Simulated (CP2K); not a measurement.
# A series of single points on LuN

System: LuN (Fm-3m, 2 atoms in the cell).
Method: Kohn-Sham DFT of a periodic cell, PBEsol, GTH-PBE with UZH-DZVP basis, no spin polarisation (CP2K 2026.2).

The 6 runs differ only in the geometry, by an even scaling of the cell at fixed fractional positions. The structure derives from an entry of the Crystallography Open Database.

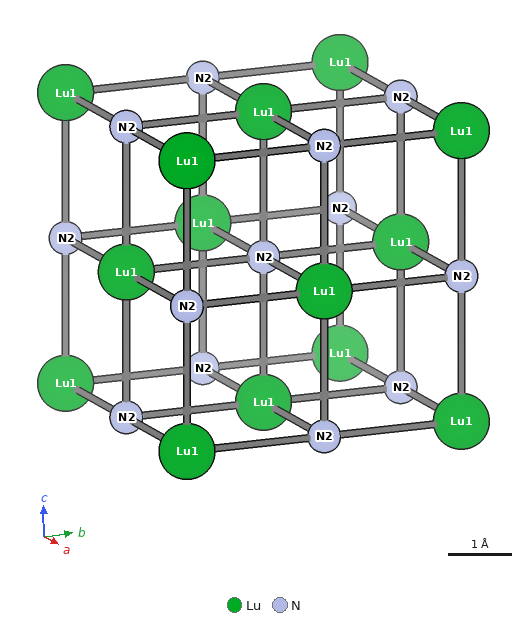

Figure 1. The structure of run 4 (ball-and-stick view of the cell 4 times as large as that of the calculation, set on its symmetry axes, seen slightly off an axis; atoms are numbered from 1 in the order of the input). An atom can appear more than once, as a periodic image.

### Input of run 4
```
&GLOBAL
  PROJECT lun_eos
  RUN_TYPE ENERGY_FORCE
  PRINT_LEVEL LOW
&END GLOBAL
&FORCE_EVAL
  METHOD QS
  STRESS_TENSOR ANALYTICAL
  &DFT
    BASIS_SET_FILE_NAME BASIS_MOLOPT_UCL
    BASIS_SET_FILE_NAME BASIS_MOLOPT_UZH
    POTENTIAL_FILE_NAME GTH_POTENTIALS
    WFN_RESTART_FILE_NAME previous-RESTART.kp
    &MGRID
      CUTOFF 450
      REL_CUTOFF 60
      NGRIDS 4
    &END MGRID
    &QS
      METHOD GPW
      EPS_DEFAULT 1.0E-10
    &END QS
    &KPOINTS
      SCHEME MONKHORST-PACK 10 10 10
      GAMMA_CENTERED T
      SYMMETRY T
      SYMMETRY_BACKEND SPGLIB
    &END KPOINTS
    &SCF
      SCF_GUESS RESTART
      EPS_SCF 1.0E-6
      MAX_SCF 100
      ADDED_MOS 10
      CHOLESKY OFF
      EPS_EIGVAL 1.0E-7
      &DIAGONALIZATION ON
        ALGORITHM STANDARD
      &END DIAGONALIZATION
      &MIXING ON
        METHOD BROYDEN_MIXING
        ALPHA 0.4
        BETA 1.5
        NBUFFER 8
      &END MIXING
      &SMEAR ON
        METHOD FERMI_DIRAC
        ELECTRONIC_TEMPERATURE 580.23
      &END SMEAR
    &END SCF
    &XC
      &XC_FUNCTIONAL
        &GGA_X_PBE_SOL
        &END GGA_X_PBE_SOL
        &GGA_C_PBE_SOL
        &END GGA_C_PBE_SOL
      &END XC_FUNCTIONAL
    &END XC
    &PRINT
      &KPOINTS ON
      &END KPOINTS
      &MULLIKEN ON
      &END MULLIKEN
      &MO ON
        ENERGIES T
        OCCUPATION_NUMBERS T
        &EACH
          QS_SCF 0
        &END EACH
        ADD_LAST NUMERIC
      &END MO
    &END PRINT
  &END DFT
  &SUBSYS
    &CELL
      A 3.3923899200 0.0000000000 0.0000000000
      B 1.6961949600 2.9378958503 0.0000000000
      C 1.6961949600 0.9792986168 2.7698747709
      PERIODIC XYZ
    &END CELL
    &COORD
      SCALED
      Lu  0.0000000000 0.0000000000 0.0000000000
      N   0.5000000000 0.5000000000 0.5000000000
    &END COORD
    &KIND Lu
      BASIS_SET DZVP-MOLOPT-SR-GTH-q25
      POTENTIAL GTH-PBE-q25
    &END KIND
    &KIND N
      BASIS_SET DZVP-MOLOPT-PBE-GTH-q5
      POTENTIAL GTH-PBE-q5
      POTENTIAL_FILE_NAME POTENTIAL_UZH
    &END KIND
    &PRINT
      &ATOMIC_COORDINATES ON
      &END ATOMIC_COORDINATES
      &CELL ON
      &END CELL
      &SYMMETRY ON
      &END SYMMETRY
    &END PRINT
  &END SUBSYS
  &PRINT
    &FORCES ON
    &END FORCES
    &STRESS_TENSOR ON
    &END STRESS_TENSOR
  &END PRINT
&END FORCE_EVAL
```

Command:
```bash
OMP_NUM_THREADS=4 cp2k.psmp -i lun_eos.inp -o lun_eos.out
```

Run 2 differs from it as follows:
```diff
-      A 3.3923899200 0.0000000000 0.0000000000
-      B 1.6961949600 2.9378958503 0.0000000000
-      C 1.6961949600 0.9792986168 2.7698747709
+      A 3.3245238368 0.0000000000 0.0000000000
+      B 1.6622619185 2.8791220982 0.0000000000
+      C 1.6622619185 0.9597073661 2.7144623460
```

### Results, with one run withheld

```tsv
run	volume per atom (Å³)	free energy per atom, from the lowest run given (meV)	pressure (GPa)
1	12.720	4.16	5.28
2	12.991	?	?
3	13.262	0.00	−2.55
4	13.803	19.82	−8.95
5	14.074	37.31	−11.69
6	14.344	59.19	−14.16
```

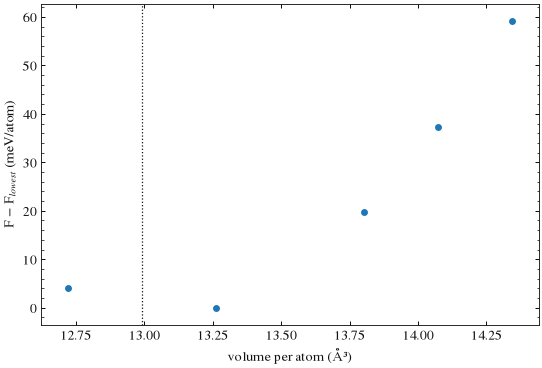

Figure 2. Free energy per atom of the runs given; the dotted line marks run 2.

Estimate the energy of run 2 from the others.

A cubic polynomial in V^(−2/3) (the Birch–Murnaghan form), fitted to the 5 runs given, misses them by at most 0.01 meV per atom. With x = V^(−2/3) − 0.17534 Å⁻², it reads F = 10.721 − 5043.4 x + 5.2012e+05 x² − 1.7708e+05 x³ (meV per atom). At run 2 it gives −1.23 meV per atom, and the run itself gives −1.22. The slope of the fit gives a pressure −dF/dV of 1.16 GPa there, and the run prints 1.17 GPa. The fit has its minimum at 13.073 Å³ per atom, where V d²F/dV² gives 183 GPa: the bulk modulus at this level, since symmetry fixes the shape and the positions.

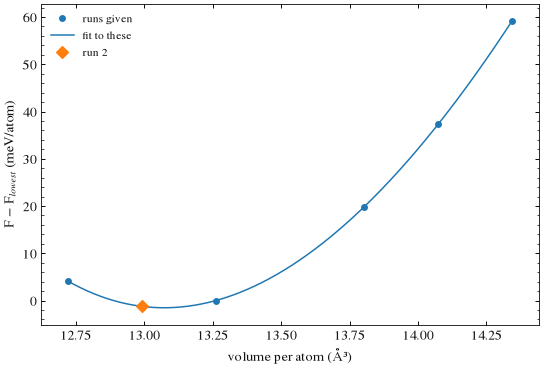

Figure 3. The fit and the withheld run.

### Some lines of the output (run 2)
```
[...]
 CELL| Volume [angstrom^3]:                                            25.982047
 CELL_REF| Volume [angstrom^3]:                                        25.982047
                        Smear method:                                FERMI_DIRAC
  Step     Update method      Time    Convergence         Total energy    Change
  Fermi energy:                                                 0.37729393422536
  Total energy:                                              -272.50254009789217
  Total energy (extrapolated to T->0):                       -272.50252245353562
 MO| E(Fermi):            0.377294 a.u.         10.266690 eV
 MO| Band gap:            0.281602 a.u.          7.662784 eV
 MO| Band gap:            0.222701 a.u.          6.060003 eV
 MO| Band gap:            0.268221 a.u.          7.298677 eV
 MO| Band gap:            0.285432 a.u.          7.766993 eV
 MO| Band gap:            0.227357 a.u.          6.186709 eV
```

Run times: 6 timed runs behind this (PBEsol single point; inputs of 2 atoms) needed 1.9 to 2.4 min of wall time each (median 2.3 min), on 4 threads of Arm Neoverse V2. The hosts were shared, so the times are rough.
